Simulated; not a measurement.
# Heat capacity of LaRhSi₃ from its phonons

LaRhSi₃ (space group I4mm, No. 107), with a = 4.238 Å and c = 9.799 Å. The phonons behind the curve were computed with PBEsol from force constants that density-functional perturbation theory gave on 4 × 4 × 4 wavevectors (a plane-wave cutoff of 420 eV and 12 × 12 × 12 k-points), at the computed lattice constants.

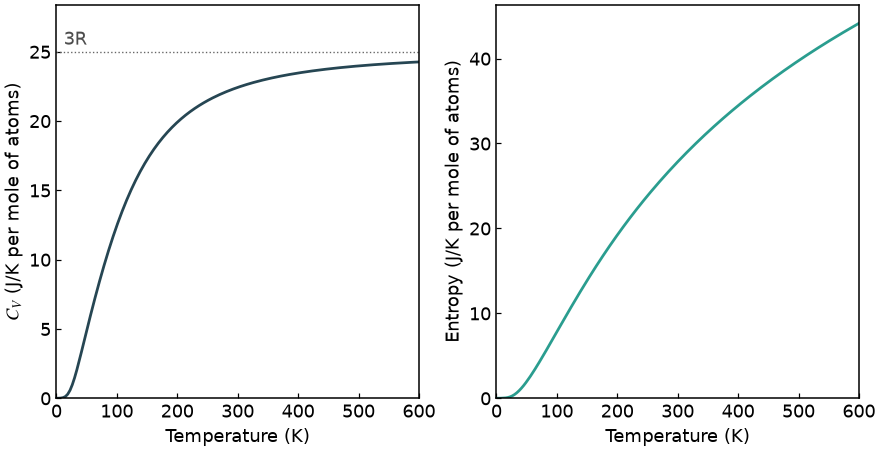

At 300 K the heat capacity is 22.4 J/K per mole of atoms, 90 % of the classical 3R = 24.9. It passes half of the classical value at 100 K. The highest phonon frequency is 408 cm⁻¹, which corresponds to 587 K: far below that temperature the stiffest modes are hardly excited. The vibrational entropy at 300 K is 27.8 J/K per mole of atoms. The calculation is harmonic and at constant volume, so a measured heat capacity at constant pressure lies somewhat higher at high temperature.

Measured cost: 31 s on 1 × NVIDIA GB200 (shared by up to 2 runs) with 16 threads of Arm Neoverse V2, shared host (DFPT phonons, PBEsol, LaSi3Rh, 5 atoms, k-mesh 12×12×12, cutoff 420 eV, q-mesh 4×4×4).
